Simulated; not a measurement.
**Geometry relaxation, with input and output: BaThF$_{6}$ (part 1 of 2)**

- system: BaThF$_{6}$ (P-6m2, 8 atoms in the cell)
- method: DFT PBE, scalar-relativistic, plane waves, PAW, no spin polarisation

The structure derives from a Materials Project entry. It belongs to a series of runs on one base structure; here: volume 16.530 Å³/atom.

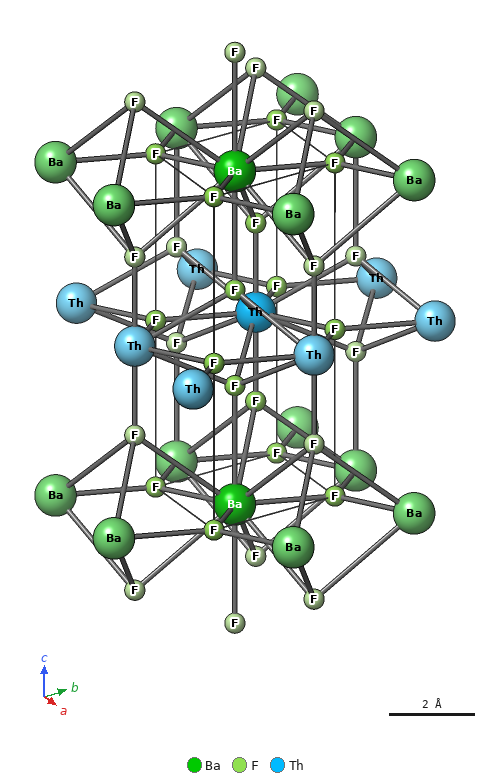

The starting structure (ball-and-stick view of the cell of the calculation, seen slightly off an axis; neighbours outside the cell are drawn fainter).

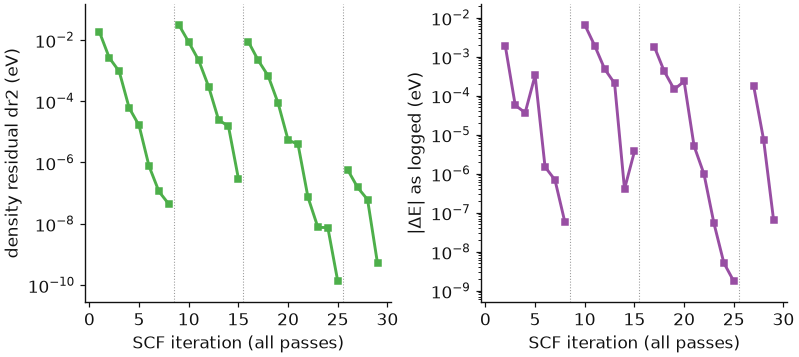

Convergence of the self-consistent field: density residual dr2 and size of the energy change against the SCF iteration. The dotted lines part the SCF passes of the relaxation: geometry steps, rejected trials and re-solves on a re-selected basis. The passes take 8, 7, 10 and 4 iterations.

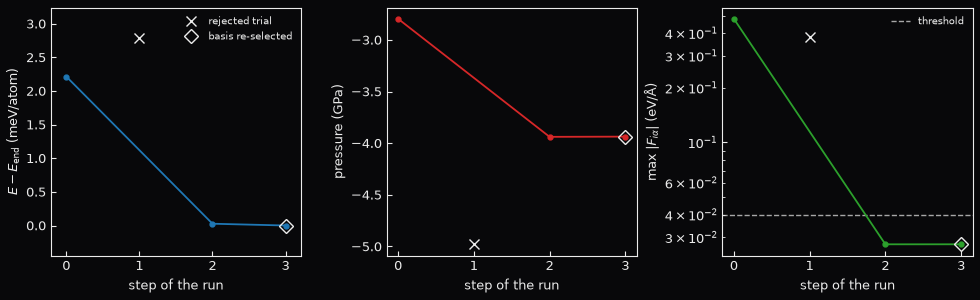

Progress of the relaxation, step by step (the first geometry is step 0 here and step 1 in the log).

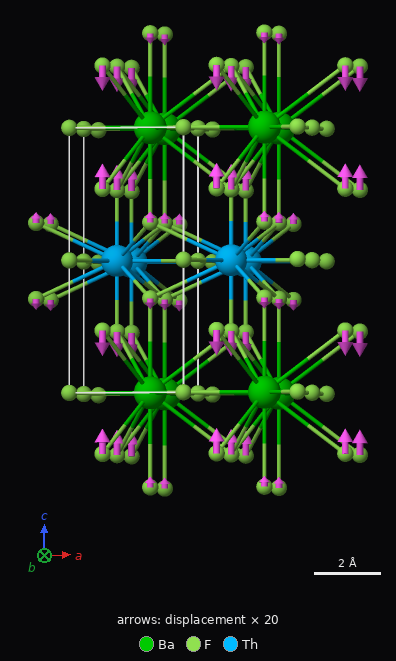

The starting structure with the displacements (without the part carried along by the change of the cell) as pink arrows, magnified 20 times (ball-and-stick view of the cell of the calculation, repeated 2 × 2 × 1, with bonded neighbours outside it, seen at an oblique angle). After 2 geometry steps the energy has fallen by 2.2 meV per atom. The largest force component goes from 0.48 to 0.027 eV/Å. The pressure goes from −2.80 to −3.94 GPa. The line search rejected the trial step at point 1 (counted from 0) and went back. The largest moves relative to the cell, 0.039 Å, are those of F5 and F6. Ba and Th stay in place. The drawn cell changes at constant volume: a = b 4.330 → 4.343 Å (+0.3 %), c 8.144 → 8.095 Å (−0.6 %). Among the contacts that change: Ba1–F4 2.903 → 2.869 Å, F5–Th8 2.177 → 2.204 Å, Ba1–F5 3.137 → 3.112 Å, F4–Th8 2.760 → 2.771 Å. The space group stays P-6m2 (No. 187). A last SCF at the same geometry on a re-selected plane-wave basis shifts the energy by next to nothing (0.0 meV per atom). (Atoms are counted from 1 in the order of the input.)

The input and output of the run follow.

Input file
```yaml
crystal:
  lattice:
    - [4.3301875347, 0.0, 0.0]
    - [-2.1650937674, 3.7500524082, 0.0]
    - [0.0, 0.0, 8.1436657466]
  atoms:
    - { symbol: Ba, position: [0.6666666667, 0.3333333333, 0.0] }
    - { symbol: F, position: [0.0, 0.0, 0.0] }
    - { symbol: F, position: [0.0, 0.0, 0.5] }
    - { symbol: F, position: [0.6666666667, 0.3333333333, 0.356486798] }
    - { symbol: F, position: [0.3333333333, 0.6666666667, 0.2326279416] }
    - { symbol: F, position: [0.3333333333, 0.6666666667, 0.7673720584] }
    - { symbol: F, position: [0.6666666667, 0.3333333333, 0.643513202] }
    - { symbol: Th, position: [0.3333333333, 0.6666666667, 0.5] }
basis:
  ecutwfc: 420
  ecutrho_ratio: 4
kpoints:
  mp_grid: { grid: [6, 6, 4] }
hamiltonian:
  xc: pbe
scf:
  occupations: { method: gaussian, width: 0.05 }
output:
  forces: true
  stress: true
  eigenvalues: true
relax:
  f_tol: 0.04
  max_steps: 40
  cell: { stress_tol: 0.4, fix: [volume] }
```

Command:
```bash
dft run input.yaml --threads 8 --pin off --max-ram 12288MiB --backend cpu --events-out ev --progress --plain --runs-dir out
```

Log
```
Engine: dft, aarch64-unknown-linux-gnu
Pseudopotentials: kind: paw
Pseudopotential: Ba, paw, valence charge 10, recommended cutoff 420 eV (normal), Ba.paw
Pseudopotential: F, paw, valence charge 7, recommended cutoff 420 eV (normal), F.paw
Pseudopotential: Th, paw, valence charge 12, recommended cutoff 420 eV (normal), Th.paw
Functional definition: PBE
  parameter kappa = 0.804
  parameter beta = 0.06672455060314922
  exchange = pbe_x(kappa = kappa, mu = beta*pi^2/3)
  correlation = pbe_c(beta = beta)
Crystal: 8 atoms, lattice volume = 132.240 Å³
Basis set: ecut = 420 eV, 2625 PW (Γ), exchange–correlation on 60×60×120 points (8 copies of the dense FFT grid, shifted against one another)
Bands: 40, of which v1, the nominal top of the filled ones, is band 32 counted from 1 (31 counted from 0)
Symmetry: 12 space group operations
Space group: P-6m2 (ITA 187), of the structure as read, at distance tolerance 5.1e-5 Å
k-points: 21 of 144 (time reversal used)
Non-local potential: Ba, projectors of the file, l = 0: 3, l = 1: 2, l = 2: 2, l = 3: 2
Non-local potential: F, projectors of the file, l = 0: 2, l = 1: 2, l = 2: 1
Non-local potential: Th, projectors of the file, l = 0: 3, l = 1: 2, l = 2: 2, l = 3: 3
PAW form: soft (Blöchl's): semilocal exchange-correlation on the pseudo side does not see the compensation charge
PAW one-centre angular grid: Ba, 194 points (default); XC on 64 Gauss nodes
PAW one-centre angular grid: F, 110 points (default); XC on 64 Gauss nodes
PAW one-centre angular grid: Th, 590 points (default); XC on 64 Gauss nodes
Initial density: superposition of atomic densities (neutral atoms: chi_scale 0, normalization atom), corrected by the library's trained network
Initial wavefunctions: pseudopotential atomic-orbital guess
Functional: x = pbe(κ = 0.804, μ = 0.2195149727645171), c = pbe(β = 0.06672455060314922)
SCF iter   1: F=—  HF=-24048.333021 eV  |F-HF|=—  |Δ(HF+E_count)|=         —  Δρ=3.95e-3  dr2=1.85e-2  ethr=1.77e-3  ⟨swp⟩=7.0  Hψ=3729  notcnv=0
preconditioner: auto → Resta (q_TF=auto, 2.417 Å⁻¹)  ε∞=4.4  [insulator: Δε(μ)=5.203 eV  Ē_g=13.868 eV  σ=0.050 eV  W_gap=1.00  n_scr=36 (ndim 8)  ℏωp=25.4 eV  f_vac=0.096  D(μ)=0.00/eV (n_scr^D=0)  ε∞_Penn≈4.4]
SCF iter   2: F=—  HF=-24048.331141 eV  |F-HF|=—  |Δ(HF+E_count)|=   1.88e-3  Δρ=1.88e-3  dr2=2.61e-3  ethr=2.89e-5  ⟨swp⟩=2.0  Hψ=1740  notcnv=0  defer=11
SCF iter   3: F=—  HF=-24048.331198 eV  |F-HF|=—  |Δ(HF+E_count)|=   5.67e-5  Δρ=7.80e-4  dr2=9.37e-4  ethr=4.08e-6  ⟨swp⟩=2.0  Hψ=1354  notcnv=0  defer=11
SCF iter   4: F=—  HF=-24048.331234 eV  |F-HF|=—  |Δ(HF+E_count)|=   3.65e-5  Δρ=1.71e-4  dr2=6.08e-5  ethr=1.46e-6  ⟨swp⟩=2.0  Hψ=1321  notcnv=0  defer=11
SCF iter   5: F=—  HF=-24048.330903 eV  |F-HF|=—  |Δ(HF+E_count)|=   3.31e-4  Δρ=1.36e-4  dr2=1.61e-5  ethr=9.50e-8  ⟨swp⟩=2.0  Hψ=1453  notcnv=0  defer=11
SCF iter   6: F=—  HF=-24048.330902 eV  |F-HF|=—  |Δ(HF+E_count)|=   1.49e-6  Δρ=2.55e-5  dr2=7.66e-7  ethr=2.52e-8  ⟨swp⟩=2.0  Hψ=1417  notcnv=0  defer=11
SCF iter   7: F=—  HF=-24048.330902 eV  |F-HF|=—  |Δ(HF+E_count)|=   6.89e-7  Δρ=7.10e-6  dr2=1.13e-7  ethr=1.20e-9  ⟨swp⟩=2.0  Hψ=1405  notcnv=0  defer=11
SCF iter   8: F=-24048.330902 eV  HF=-24048.330902 eV  |F-HF|=2.52e-8  |Δ(HF+E_count)|=   5.67e-8  Δρ=6.69e-6  dr2=4.35e-8  ethr=1.56e-10  ⟨swp⟩=10.6  Hψ=3576  notcnv=0
SCF 1 converged in 8 iterations: F = -24048.330902 eV  dr2 = 4.35e-8
  greatest PAW one-centre occupation: 0.979 electrons in one spin orbital (limit 2), on the Th atom at site 7 (counted from 0), in its partial waves of l = 0
relax step   1: F+E_penalty+E_count = -24048.33090237 eV  Δ(F+E_penalty+E_count) = +0.000e0 eV  max|allowed force component| = 4.807e-1 eV/Å  Δτ_max = 0.0000 Å  P = -2.796 GPa  Ω = 132.240 Å³  fix = [volume]  reactions: volume -2.796 GPa  (8 SCF iters, dr2 threshold 1.00e-7 eV, accepted)
Initial density: handed on by an earlier stage of this run
Initial wavefunctions: those handed on with the density
iter 1 solved again at ethr=4.87e-5 eV; its pass at ethr=3.10e-3 eV (dr2=3.12e-2 eV) is discarded
SCF iter   1: F=—  HF=-24048.335422 eV  |F-HF|=—  |Δ(HF+E_count)|=         —  Δρ=6.24e-3  dr2=3.11e-2  ethr=4.87e-5  ⟨swp⟩=1.0  Hψ=4230  notcnv=0
preconditioner: auto → Resta (q_TF=auto, 2.417 Å⁻¹)  ε∞=4.5  [insulator: Δε(μ)=5.053 eV  Ē_g=13.556 eV  σ=0.050 eV  W_gap=1.00  n_scr=36 (ndim 8)  ℏωp=25.4 eV  f_vac=0.089  D(μ)=0.00/eV (n_scr^D=0)  ε∞_Penn≈4.5]
SCF iter   2: F=—  HF=-24048.328870 eV  |F-HF|=—  |Δ(HF+E_count)|=   6.55e-3  Δρ=3.16e-3  dr2=8.46e-3  ethr=4.87e-5  ⟨swp⟩=2.0  Hψ=1317  notcnv=0
SCF iter   3: F=—  HF=-24048.326962 eV  |F-HF|=—  |Δ(HF+E_count)|=   1.91e-3  Δρ=1.31e-3  dr2=2.15e-3  ethr=1.32e-5  ⟨swp⟩=2.0  Hψ=1598  notcnv=0
SCF iter   4: F=—  HF=-24048.326479 eV  |F-HF|=—  |Δ(HF+E_count)|=   4.83e-4  Δρ=3.64e-4  dr2=2.99e-4  ethr=3.36e-6  ⟨swp⟩=2.0  Hψ=1439  notcnv=0
SCF iter   5: F=—  HF=-24048.326272 eV  |F-HF|=—  |Δ(HF+E_count)|=   2.07e-4  Δρ=1.12e-4  dr2=2.48e-5  ethr=4.68e-7  ⟨swp⟩=2.0  Hψ=1435  notcnv=0
SCF iter   6: F=—  HF=-24048.326272 eV  |F-HF|=—  |Δ(HF+E_count)|=   4.02e-7  Δρ=1.32e-4  dr2=1.50e-5  ethr=3.88e-8  ⟨swp⟩=2.0  Hψ=1546  notcnv=0
SCF iter   7: F=-24048.326268 eV  HF=-24048.326268 eV  |F-HF|=1.29e-7  |Δ(HF+E_count)|=   3.71e-6  Δρ=1.57e-5  dr2=2.96e-7  ethr=1.25e-9  ⟨swp⟩=6.5  Hψ=4450  notcnv=0
SCF 2 converged in 7 iterations: F = -24048.326268 eV  dr2 = 2.96e-7
relax step   2: F+E_penalty+E_count = -24048.32626812 eV  Δ(F+E_penalty+E_count) = +4.634e-3 eV  max|allowed force component| = 3.791e-1 eV/Å  Δτ_max = 0.0798 Å  P = -4.979 GPa  Ω = 132.240 Å³  energy of the carried Pulay correction = +2.985e-16 eV  fix = [volume]  (7 SCF iters, dr2 threshold 8.00e-7 eV, rejected (line search))
Basis set: ecut = 420 eV, 2637 PW (Γ), exchange–correlation on 60×60×120 points (8 copies of the dense FFT grid, shifted against one another)
iter 1 solved again at ethr=1.37e-5 eV; its pass at ethr=3.10e-3 eV (dr2=8.78e-3 eV) is discarded
SCF iter   1: F=—  HF=-24048.351008 eV  |F-HF|=—  |Δ(HF+E_count)|=         —  Δρ=3.46e-3  dr2=8.71e-3  ethr=1.37e-5  ⟨swp⟩=1.0  Hψ=4109  notcnv=0
preconditioner: auto → Resta (q_TF=auto, 2.417 Å⁻¹)  ε∞=4.5  [insulator: Δε(μ)=4.927 eV  Ē_g=13.523 eV  σ=0.050 eV  W_gap=1.00  n_scr=36 (ndim 8)  ℏωp=25.4 eV  f_vac=0.090  D(μ)=0.00/eV (n_scr^D=0)  ε∞_Penn≈4.5]
SCF iter   2: F=—  HF=-24048.349212 eV  |F-HF|=—  |Δ(HF+E_count)|=   1.80e-3  Δρ=1.72e-3  dr2=2.13e-3  ethr=1.36e-5  ⟨swp⟩=2.0  Hψ=1311  notcnv=0
SCF iter   3: F=—  HF=-24048.348793 eV  |F-HF|=—  |Δ(HF+E_count)|=   4.19e-4  Δρ=7.26e-4  dr2=6.63e-4  ethr=3.33e-6  ⟨swp⟩=2.0  Hψ=1449  notcnv=0
SCF iter   4: F=—  HF=-24048.348648 eV  |F-HF|=—  |Δ(HF+E_count)|=   1.45e-4  Δρ=1.90e-4  dr2=8.53e-5  ethr=1.04e-6  ⟨swp⟩=2.0  Hψ=1403  notcnv=0
SCF iter   5: F=—  HF=-24048.348416 eV  |F-HF|=—  |Δ(HF+E_count)|=   2.32e-4  Δρ=6.32e-5  dr2=5.41e-6  ethr=1.33e-7  ⟨swp⟩=2.0  Hψ=1359  notcnv=0
SCF iter   6: F=—  HF=-24048.348410 eV  |F-HF|=—  |Δ(HF+E_count)|=   5.12e-6  Δρ=6.97e-5  dr2=3.93e-6  ethr=8.46e-9  ⟨swp⟩=2.0  Hψ=1482  notcnv=0
SCF iter   7: F=—  HF=-24048.348410 eV  |F-HF|=—  |Δ(HF+E_count)|=   9.76e-7  Δρ=8.10e-6  dr2=7.36e-8  ethr=6.14e-9  ⟨swp⟩=2.0  Hψ=1372  notcnv=0
SCF iter   8: F=—  HF=-24048.348410 eV  |F-HF|=—  |Δ(HF+E_count)|=   5.36e-8  Δρ=2.78e-6  dr2=7.65e-9  ethr=1.15e-10  ⟨swp⟩=2.0  Hψ=1435  notcnv=0
SCF iter   9: F=—  HF=-24048.348410 eV  |F-HF|=—  |Δ(HF+E_count)|=   5.14e-9  Δρ=3.07e-6  dr2=7.48e-9  ethr=8.00e-12  ⟨swp⟩=5.3  Hψ=3439  notcnv=0
SCF iter  10: F=-24048.348410 eV  HF=-24048.348410 eV  |F-HF|=2.26e-10  |Δ(HF+E_count)|=   1.74e-9  Δρ=3.36e-7  dr2=1.33e-10  ethr=8.00e-12  ⟨swp⟩=3.0  Hψ=3100  notcnv=0
SCF 3 converged in 10 iterations: F = -24048.348410 eV  dr2 = 1.33e-10
```

Cost: the PBE fixed-volume relaxation behind this (8 atoms in its input) needed 8.9 s of wall time on 8 threads of Arm Neoverse V1, with a peak memory of 0.64 GiB. The host was shared with other jobs. The program was a development build.
